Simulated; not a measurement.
# Where Mg_i (4-fold void) puts its levels in the gap of MgH2 (P4_2/mnm)

Wanted: the transition levels of a self-interstitial in MgH2 (P4_2/mnm), from a cell of 72 host atoms with 1 Mg put in.

Program: an electronic-structure code. Level of theory: place-levels on PBEsol runs: charge-transition levels and formation energies with image-charge correction and potential alignment at the atomic sites. Results are calculated unless marked as measured.

### 1. Starting point

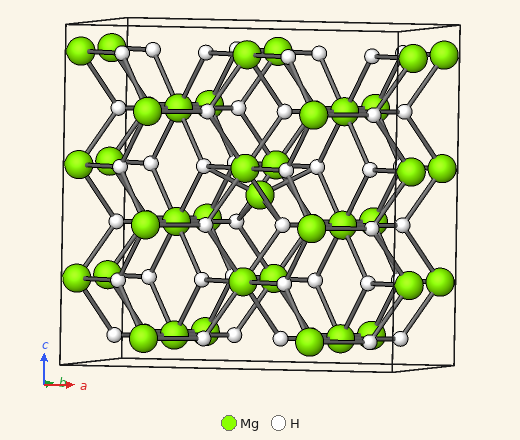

Start, viewed slightly off an axis; magnesium green, hydrogen white. Some periodic images of atoms are drawn too.

The cell holds 73 atoms: 25 Mg and 48 H. Cell: a = 8.954 Å, b = 8.954 Å, c = 9.023 Å, α = 90.0°, β = 90.0°, γ = 90.0°. It derives from MgH2 (space group P4_2/mnm). Nearest the centre at fractional (0.250, 0.000, 0.750): Mg73 at 0.00 Å, H33 at 1.79 Å, H36 at 1.79 Å, H16 at 1.79 Å, H17 at 1.79 Å, Mg14 at 2.36 Å, Mg31 at 2.36 Å, Mg50 at 2.36 Å.

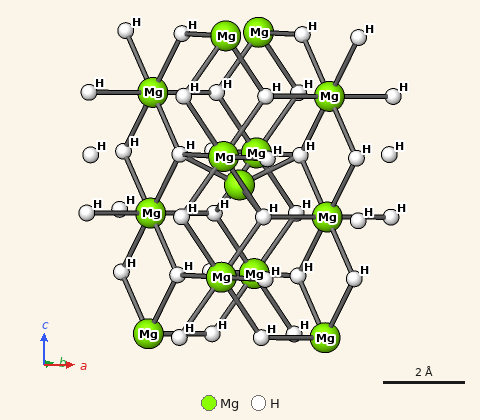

The atoms within 5 Å of the centre. Bonds to atoms that aren't drawn are left out.

The host's dielectric constants go in as inputs: (4.16, 4.16, 4.21) for the electrons alone, (11.89, 11.89, 8.50) with the ions, from a response run on this crystal (DFPT, PBEsol) at that run's own cell.

The cell's shortest repeat is 9.0 Å.

### 2. Charge states

A transition level is the Fermi level at which two charge states cost the same, so each charge needs its own total energy, at its own relaxed structure.

Each atom starts 0.05 Å or so off its site in a random direction: a symmetric start keeps its symmetry, and would miss off-centre moves and Jahn–Teller distortions. Forces are taken at one point at (¼, ¼, ¼). The cell holds 1 electron more than the neutral one, with a uniform background that keeps it neutral on the whole. The electron count is odd, so at least one spin is unpaired; this run locks the moment at 1 μB.

The sampling was tested on the host first: at the k-points planned (1x1x1 shifted 0.25 0.25 0.25) its energy lies 0.000 eV an atom from the dense-mesh value, under the bound of 0.02 eV set for this test; that bounds the host's error, not the defect's.

One state's input; the others differ in charge, spin, start and seed, and in occupations where the table says so.

The input, qm1_M1.relax/input.yaml:

```yaml
crystal:
  lattice:
    - [8.95437031, 0.0, 0.0]
    - [0.0, 8.95437031, 0.0]
    - [0.0, 0.0, 9.0232221]
  atoms:
    - { symbol: Mg, position: [0.25, 0.25, 0.16666667] }
    - { symbol: Mg, position: [0.0, 0.0, 0.0] }
[... 2 atom lines left out ...]
    - { symbol: H, position: [0.15222812, 0.15222812, 0.0] }
[... 1 atom line left out ...]
    - { symbol: Mg, position: [0.25, 0.25, 0.5] }
[... 2 atom lines left out ...]
    - { symbol: H, position: [0.40222812, 0.09777188, 0.5] }
[... 2 atom lines left out ...]
    - { symbol: Mg, position: [0.25, 0.25, 0.83333333] }
    - { symbol: Mg, position: [0.0, 0.0, 0.66666667] }
[... 1 atom line left out ...]
    - { symbol: H, position: [0.40222812, 0.09777188, 0.83333333] }
    - { symbol: H, position: [0.15222812, 0.15222812, 0.66666667] }
[... 3 atom lines left out ...]
    - { symbol: H, position: [0.34777188, 0.84777188, 0.0] }
[... 3 atom lines left out ...]
    - { symbol: Mg, position: [0.25, 0.75, 0.5] }
[... 4 atom lines left out ...]
    - { symbol: H, position: [0.09777188, 0.90222812, 0.5] }
    - { symbol: Mg, position: [0.25, 0.75, 0.83333333] }
[... 1 atom line left out ...]
    - { symbol: H, position: [0.34777188, 0.84777188, 0.66666667] }
[... 1 atom line left out ...]
    - { symbol: H, position: [0.15222812, 0.65222812, 0.66666667] }
    - { symbol: H, position: [0.09777188, 0.90222812, 0.83333333] }
[... 1 atom line left out ...]
    - { symbol: Mg, position: [0.5, 0.0, 0.0] }
[... 11 atom lines left out ...]
    - { symbol: Mg, position: [0.5, 0.0, 0.66666667] }
[... 1 atom line left out ...]
    - { symbol: H, position: [0.90222812, 0.09777188, 0.83333333] }
[... 19 atom lines left out ...]
    - { symbol: H, position: [0.59777188, 0.90222812, 0.83333333] }
    - { symbol: Mg, position: [0.25, 0.0, 0.75] }
  host:
    repeats: [2, 2, 3]
    atoms:
      - { symbol: Mg, position: [0.5, 0.5, 0.5] }
      - { symbol: Mg, position: [0.0, 0.0, 0.0] }
      - { symbol: H, position: [0.69554375, 0.69554375, 0.0] }
      - { symbol: H, position: [0.80445625, 0.19554375, 0.5] }
      - { symbol: H, position: [0.30445625, 0.30445625, 0.0] }
      - { symbol: H, position: [0.19554375, 0.80445625, 0.5] }
total_charge: -1
basis:
  ecutwfc: 420
  xc_grid: 2
hamiltonian:
  xc: pbesol
kpoints:
  mp_grid: { grid: [1, 1, 1], shift: [0.25, 0.25, 0.25] }
magnetization:
  spin_polarized: true
  initial_magnetization: 1
  spin_locking: { lock_magnetization: hard }
scf:
  occupations: { method: fixed }
  max_iter: 60
output:
  forces: true
  charged_corrections:
    epsilon: [4.16, 4.16, 4.21]
    static_epsilon: [11.89, 11.89, 8.5]
    defect_position: [0.25, 0.0, 0.75]
relax:
  f_tol: 0.02
  max_steps: 80
  random_displacement: { amplitude: 0.05, seed: 7795 }
checkpoint:
  write: "../qm1_M1.relax.run"
  compress: false
  write_wavefunctions: true
  write_every: 100000
```

Command:

```bash
dft run input.yaml --threads 4 --pin off --max-ram 7536MiB --backend cpu --events-out ev --progress --plain --runs-dir out
```

Defect states can disperse in a cell of this size, so the energy is taken again at a 2×2×2 shifted mesh, on the relaxed structure.

The run of this state that the levels use, under PBEsol:

The input, qm1_M1.point/input.yaml:

```yaml
crystal:
  checkpoint: "../qm1_M1.relax.run"
  host: checkpoint
total_charge: -1
basis:
  ecutwfc: 420
  xc_grid: 2
hamiltonian:
  xc: pbesol
kpoints:
  mp_grid: { grid: [2, 2, 2], shift: [0.5, 0.5, 0.5] }
magnetization:
  spin_polarized: true
  initial_magnetization: 1
  spin_locking: { lock_magnetization: hard }
scf:
  occupations: { method: fermi_dirac, width: 0.01 }
  max_iter: 60
output:
  forces: true
  eigenvalues: true
  charged_corrections:
    epsilon: [4.16, 4.16, 4.21]
    static_epsilon: [11.89, 11.89, 8.5]
    defect_position: [0.25, 0.0, 0.75]
  eigenstates: { localisation: true }
  populations: true
  efg: {}
  band_densities: [{ bands: [v1, v1] }, { bands: [c1, c1] }]
  write_density: true
  write_potential: true
  volumetric_format: npy
  elf: true
checkpoint:
  read: "../qm1_M1.relax.run"
  write: "../qm1_M1.point.run"
  compress: false
  write_wavefunctions: false
  write_every: 100000
```

Relaxations under PBEsol at one point at (¼, ¼, ¼); times on 4 threads of Intel Xeon 6975P-C (Granite Rapids), shared host:

```csv
charge,moment (μB),occupations,outcome,steps,largest displacement against the far atoms (Å),time
−1,1,fixed,converged,14,0.73,68 s
0,0,fixed,converged,11,0.74,23 s
+1,1,fixed,converged,7,0.73,30 s
+2,0,fixed,converged,9,0.74,19 s
0,2,fixed,converged,11,0.76,51 s
```

Single points under PBEsol at a 2×2×2 shifted mesh; times on 4 threads of Intel Xeon 6975P-C (Granite Rapids), shared host:

```csv
charge,moment (μB),occupations,outcome,time
−1,1,fermi-dirac,converged,42 s
0,0,fermi-dirac,converged,21 s
+1,1,fermi-dirac,converged,38 s
+2,0,fermi-dirac,converged,15 s
0,2,fermi-dirac,converged,51 s
```

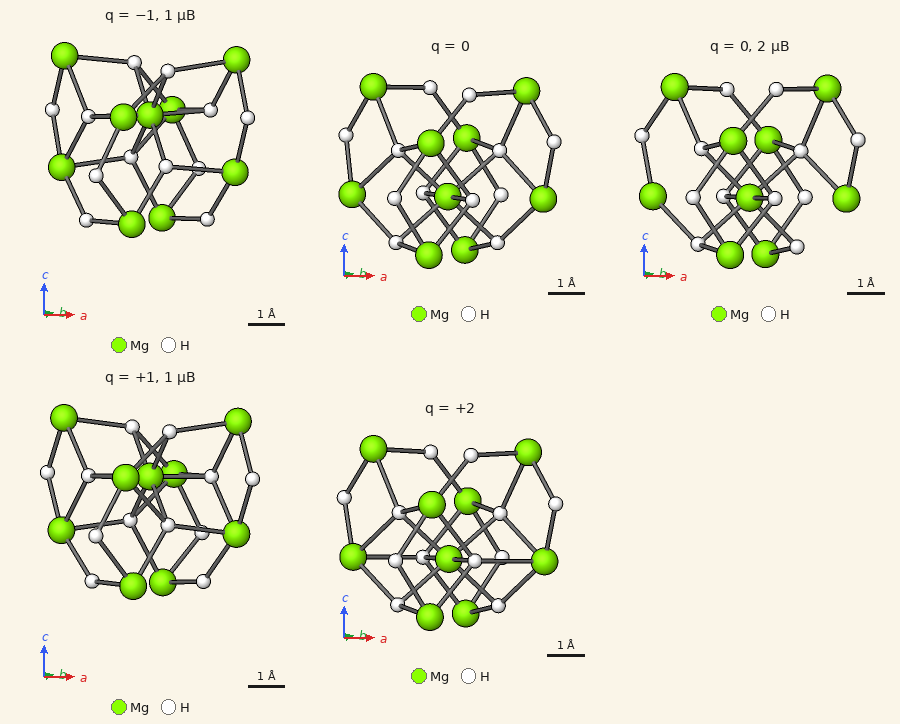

The structures near the centre after relaxation with PBEsol, by charge.

Distances (Å) from Mg73 to the nearest atoms after relaxation with PBEsol:

```csv
charge,moment (μB),1.,2.,3.,4.,5.,6.
−1,1,H 1.87,H 1.89,H 1.93,H 1.95,H 1.96,H 2.01
0,0,H 1.85,H 1.85,H 1.97,H 1.97,H 2.00,H 2.00
0,2,H 1.87,H 1.87,H 1.95,H 1.96,H 1.96,H 1.96
+1,1,H 1.86,H 1.86,H 1.96,H 1.97,H 1.97,H 1.99
+2,0,H 1.85,H 1.85,H 1.97,H 1.97,H 1.97,H 1.97
```

### 3. place-levels, PBEsol

A charged cell interacts with its images and the background, and its potential has another zero than the host's. place-levels removes the first by a point-charge model, screened by the static dielectric constant since the ions have relaxed around the charge, and the second by comparing potentials at atoms far from the defect.

The host is a run of the defect-free crystal in the same cutoffs, grids and k-points, so that basis and sampling errors cancel in part in the differences. Its band edges come from a run of the primitive cell that searches the zone for them. The host is run in a cell of 18 atoms on a matching mesh. Chemical potentials are energies per atom of Mg (hcp), run with the same functional and cutoff.

The input, levels.point.yaml:

```yaml
host:
  run: host.point.run
  levels_from: { run: edges.point.run }
states: [qm1_M1.point.run, q0.point.run, qp1_M1.point.run, qp2.point.run, q0_M2.point.run]
geometry_from:
  qm1_M1.point.run: qm1_M1.relax.run
  q0.point.run: q0.relax.run
  qp1_M1.point.run: qp1_M1.relax.run
  qp2.point.run: qp2.relax.run
  q0_M2.point.run: q0_M2.relax.run
  host.point.run: host.relax.run
chemical_potentials:
  Mg:
    energy: -1912.053531
    dataset: "<sha256 of the dataset>"
epsilon: [4.16, 4.16, 4.21]
static_epsilon: [11.89, 11.89, 8.5]
vertical:
  - { from: qm1_M1.point.run, to: qm1_M1.point_neutral.run }
  - { from: qp1_M1.point.run, to: qp1_M1.point_neutral.run }
  - { from: qp2.point.run, to: qp2.point_neutral.run }
```

Command:

```bash
dft place-levels levels.point.yaml -- --threads 4 --pin off --max-ram 7536MiB
```

Numbers of over 12 decimals in the logs are rounded to 6 here.

Log:

```text
[... repeated set-up lines and file paths are left out, and long positions are rounded to six places ...]
(+2/+1) 3.043 eV above the valence edge, 0.431 eV under the conduction edge
(+1/0) 3.382 eV above the valence edge, 0.092 eV under the conduction edge
(0/-1) 3.634 eV above the valence edge (+4.169 eV without the band-filling correction), in the conduction band
formation energy of charge +2: -3.166 eV with the Fermi level at the valence edge
formation energy of charge +1: -0.123 eV with the Fermi level at the valence edge
formation energy of charge 0: +3.258 eV with the Fermi level at the valence edge
formation energy of charge -1: +6.893 eV with the Fermi level at the valence edge
vertical -1 to 0: no energy, since no alignment is typed
  the change from vertical[0].from (qm1_M1.point.run) to vertical[0].to (qm1_M1.point_neutral.run): by its potential at epsilon [4.16, 4.16, 4.21] it stands at 0.253 0.034 0.821, with an rms radius of about 4.4 Å (2.5 2.1 2.9 Å across the planes of the cell's [...]
vertical +1 to 0: no energy, since no alignment is typed
  the change from vertical[1].from (qp1_M1.point.run) to vertical[1].to (qp1_M1.point_neutral.run): by its potential at epsilon [4.16, 4.16, 4.21] it stands at 0.248 1.000 0.832, with an rms radius of about 5.7 Å (3.3 3.2 3.4 Å across the planes of the cell's [...]
vertical +2 to 0: no energy, since no alignment is typed
  the change from vertical[2].from (qp2.point.run) to vertical[2].to (qp2.point_neutral.run): by its potential at epsilon [4.16, 4.16, 4.21] it stands at 0.251 0.000 0.668, with an rms radius of about 5.8 Å (3.3 3.2 3.4 Å across the planes of the cell's [...]
  edges by pbesol of host.levels_from (edges.point.run), its mesh sampled to repeats of 26.86 Å (the valence edge +0.038 eV and the conduction edge -0.229 eV from those of the host's own run), gap 3.473 eV; the host is sampled to repeats of 25.33 Å
  the defect's cells are sampled to repeats of 25.33 Å, like sampling
  charge +2: -48572.6813 eV with its correction of +1.278 eV, at epsilon [11.89, 11.89, 8.5], aligned at sites: +0.2157 eV, mean over 36 atomic sites at or beyond 4.48 Å from the defect at [0.2500, 0.0000, 0.7500], with +0.000000 for the charge's moments and [...]
  charge +1: -48567.6358 eV with its correction of +0.478 eV, at epsilon [11.89, 11.89, 8.5], aligned at sites: +0.2667 eV, mean over 36 atomic sites at or beyond 4.48 Å from the defect at [0.2500, 0.0000, 0.7500], with -0.000000 for the charge's moments and [...]
  charge 0: +0.000 eV for its dipole among its images, +0.011 omitted
  charge -1: -48556.0795 eV with its correction of -0.142 eV, at epsilon [11.89, 11.89, 8.5], aligned at sites: +0.3542 eV, mean over 36 atomic sites at or beyond 4.48 Å from the defect at [0.2500, 0.0000, 0.7500], with +0.000000 for the charge's moments and [...]
  charge 0: states[4] (q0_M2.point.run) stands 0.461 eV higher, with a moment of 2.00 μB against 0.00
  of states[3] (qp2.point.run): how wide its charge is, is not read beside other atoms or cores, and a band state would take no correction. [...]
  of states[2] (qp1_M1.point.run): how wide its charge is, is not read beside other atoms or cores, and a band state would take no correction. [...]
  of states[1] (q0.point.run): its alignment with the host at atomic sites is doubtful: the mean over the far sites moves by -0.0910 eV from their farther parts to their nearer, more than 0.05 eV. [...]
  of states[0] (qm1_M1.point.run): it parts from the run at its places by a charge that spreads by about 2.9 Å along one vector (1.6 Å or more is wide), by its potential at epsilon [4.16, 4.16, 4.21], taken for that of held ions (one typed too small widens [...]
  of states[4] (q0_M2.point.run): its alignment with the host at atomic sites is doubtful: the mean over the far sites moves by -0.0726 eV from their farther parts to their nearer, more than 0.05 eV. [...]
  of vertical[0].from (qm1_M1.point.run): its displacements don't fall off away from the defect: farther atoms stand 0.076 Å off the host's places. [...]
  of vertical[0].to (qm1_M1.point_neutral.run): its displacements don't fall off away from the defect: farther atoms stand 0.076 Å off the host's places. [...]
  of vertical[1].from (qp1_M1.point.run): its displacements don't fall off away from the defect: farther atoms stand 0.072 Å off the host's places. [...]
  of vertical[1].to (qp1_M1.point_neutral.run): its displacements don't fall off away from the defect: farther atoms stand 0.072 Å off the host's places. [...]
  of vertical[2].from (qp2.point.run): its displacements don't fall off away from the defect: farther atoms stand 0.075 Å off the host's places. [...]
  of vertical[2].to (qp2.point_neutral.run): its displacements don't fall off away from the defect: farther atoms stand 0.075 Å off the host's places. [...]
```

Elapsed: 0.43 s, on 4 threads of Intel Xeon 6975P-C (Granite Rapids), shared host.

Under PBEsol the gap is 3.47 eV, (+2/+1) 3.04, (+1/0) 3.38, (0/−1) 3.63 (outside the gap) (with band filling) eV.

Levels between the charges placed, in eV above the valence top:

```csv
,gap (eV),(+2/+1),(+1/0),(0/−1)
PBEsol,3.47,3.04,3.38,3.63
```

Corrections by state:

```csv
charge,moment (μB),image terms and alignment (eV),band filling (eV),ε used,"over the lowest of its charge, as the program ranks them, band filling apart (eV)"
+2,0.0,1.278,-,"principal values (8.50, 11.89, 11.89)",0.000
+1,1.0,0.478,-,"principal values (8.50, 11.89, 11.89)",0.000
0,0.0,0.000,-,-,0.000
−1,1.0,-0.142,-0.535,"principal values (8.50, 11.89, 11.89)",0.000
0,2.0,0.000,-,-,0.461
```

The charged structures listed were also run neutral, and place-levels reads from each pair, by the potential or the spins, how wide the charge is by which they differ; that can be the carrier of either run.

```csv
charge,rms radius (Å),spread where it is widest against the cell (Å),wide from (Å),reading
+2,5.8,3.42,1.56,wide
+1,5.7,3.39,1.56,wide
−1,4.4,2.92,1.56,wide
```

The neutral runs of these pairs need not share the spin of the lowest neutral state, and very wide values only mean spread over the cell.

From the program's caveats on the states, each cut to its opening words:

- charge +2, +1 (1 μB): how wide its charge is, is not read beside other atoms or cores, and a band state would take no correction
- charge +2: its displacements don't fall off away from the defect: farther atoms stand 0.075 Å off the host's places
- charge +1 (1 μB): its displacements don't fall off away from the defect: farther atoms stand 0.072 Å off the host's places
- charge 0: its alignment with the host at atomic sites is doubtful: the mean over the far sites moves by -0.0910 eV from their farther parts to their nearer, more than [...]
- charge 0: its displacements don't fall off away from the defect: farther atoms stand 0.082 Å off the host's places
- charge −1 (1 μB): it parts from the run at its places by a charge that spreads by about 2.9 Å along one vector (1.6 Å or more is wide), by its potential at epsilon [4.16, 4.16, [...]
- charge −1 (1 μB): a band-filling correction moves a carrier to the host's band edge, which changes its energy by -0.535 eV
- charge −1 (1 μB): its alignment with the host at atomic sites is doubtful: the mean over the far sites moves by -0.1256 eV from their farther parts to their nearer, more than [...]
- charge −1 (1 μB): its displacements don't fall off away from the defect: farther atoms stand 0.076 Å off the host's places
- charge −1 (1 μB): its moments are held at its close (magnetization.spin_locking), by a field of 0.007 eV a Bohr magneton, and its energy and levels are of the state that this [...]
- charge 0 (2 μB): its alignment with the host at atomic sites is doubtful: the mean over the far sites moves by -0.0726 eV from their farther parts to their nearer, more than [...]
- charge 0 (2 μB): its sublattices stand up to 0.1537 Å off the host's, which by the two runs' forces adds about -0.02 eV to its energy against the host's, and moves the band [...]
- charge 0 (2 μB): its displacements don't fall off away from the defect: farther atoms stand 0.073 Å off the host's places
- charge 0 (2 μB): its moments are held at its close (magnetization.spin_locking), by a field of 0.200 eV a Bohr magneton, and its energy and levels are of the state that this [...]

Chemical potentials of the elements' reference phases, run alike. Formation energies (elemental references), with the Fermi level at the valence top and at the conduction bottom (gap 3.47 eV):

```csv
charge,at valence top (eV),at conduction bottom (eV),correction included (eV)
+2,-3.17,3.78,1.28
+1,-0.12,3.35,0.48
0,3.26,3.26,0.00
−1,6.89,3.42,-0.68
```

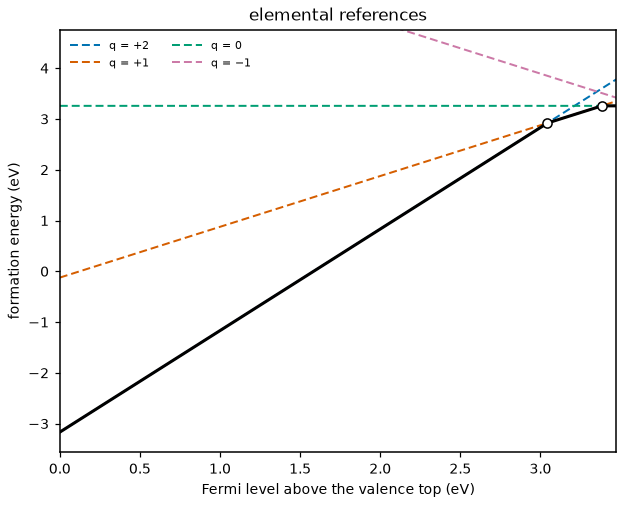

Formation energy against Fermi level; the thick line follows the lowest charge state and circles mark the transition levels.

Charge transition levels, in eV, zero at the valence-band top of the host:

```csv
,conduction bottom,valence top
Mg_i (4-fold void),3.47,0.00
```

```csv
,level,energy (eV)
Mg_i (4-fold void),(+2/+1),3.04
Mg_i (4-fold void),(+1/0),3.38
Mg_i (4-fold void),(0/−1),3.63
```

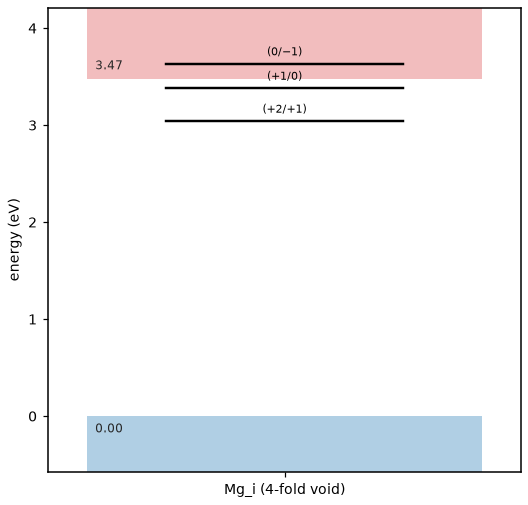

Charge transition levels. Shaded: valence and conduction bands.

### 4. Effect of the sampling

The relaxations' own energies give the levels at their sampling, for comparison.

The input, levels.relax_mesh.yaml:

```yaml
host:
  run: host.relax.run
  levels_from: { run: edges.relax.run }
states: [qm1_M1.relax.run, q0.relax.run, qp1_M1.relax.run, qp2.relax.run, q0_M2.relax.run]
chemical_potentials:
  Mg:
    energy: -1912.053531
    dataset: "<sha256 of the dataset>"
```

Command:

```bash
dft place-levels levels.relax_mesh.yaml -- --threads 4 --pin off --max-ram 7536MiB
```

Log:

```text
(+2/+1) 3.017 eV above the valence edge, 0.456 eV under the conduction edge
(+1/0) 3.331 eV above the valence edge, 0.142 eV under the conduction edge
[...]
formation energy of charge +2: -3.162 eV with the Fermi level at the valence edge
formation energy of charge +1: -0.145 eV with the Fermi level at the valence edge
formation energy of charge 0: +3.186 eV with the Fermi level at the valence edge
formation energy of charge -1: +6.781 eV with the Fermi level at the valence edge
  edges by pbesol of host.levels_from (edges.relax.run), its mesh sampled to repeats of 26.86 Å (the valence edge +0.038 eV and the conduction edge -0.229 eV from those of the host's own run), gap 3.473 eV; the host is sampled to repeats of 12.66 Å
[... the lines on each state left out ...]
```

Elapsed: 0.14 s, on 4 threads.

Levels between neighbouring charges, in eV above the valence top:

```csv
,gap (eV),(+2/+1),(+1/0),(0/−1)
"one point at (¼, ¼, ¼)",3.47,3.02,3.33,3.60
a 2×2×2 shifted mesh,3.47,3.04,3.38,3.63
```

Going from one point at (¼, ¼, ¼) to a 2×2×2 shifted mesh moves the levels that carry no band-filling term by up to 0.05 eV and formation energies against the elements by up to 0.11 eV; band-filling terms, which differ between samplings, are in these energies.

(Part 1 of 2 ends here.)

[Logs are printed without paths, hosts, clocks, repeated set-up lines and the standing remarks that a program may print on its own settings, such as how far it seeks lower states.]

[Hosts, paths, dates, database ids (printed as entryN), source tags and the programs' standing remarks are cut or masked in the printed files.]

[Where a table of states has a column of steps, it counts the stored structures, which are thinned; the runs took as many ionic steps or more.]

[A defect's name tells the site on which it was built; relaxed atoms can leave that site.]

[For some hosts the program warned that the k-mesh of the response run may be too coarse for force constants and the static dielectric constant; such warnings are not shown here.]
